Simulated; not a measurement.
# Band structure of MgF₂

Sellaite (MgF₂) (space group P4₂/mnm, No. 136), a = 4.625 Å and c = 3.052 Å. The plot shows bands calculated with the PBE functional (a plane-wave cutoff of 420 eV and 4 × 4 × 6 k-points). Dots are the computed points. Zero is the top of the valence band.

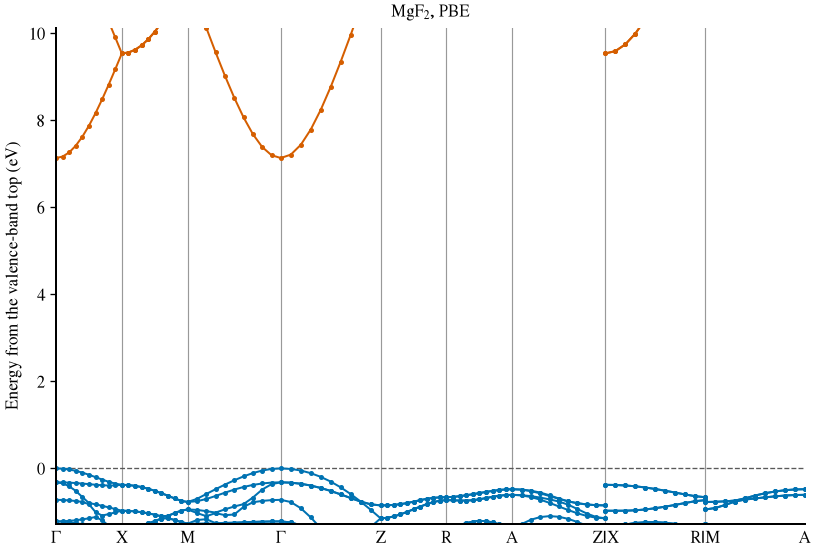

Both band edges lie at Γ on this path. The smallest gap on the path, 7.13 eV, is a vertical one to within 0.01 eV. Gaps from PBE tend to fall short of measured ones, often by a third or more.

Measured cost: 2.8 s on 8 threads of Arm Neoverse V1, shared host (SCF and bands, PBE, MgF2, 6 atoms, k-mesh 4×4×6, cutoff 420 eV).
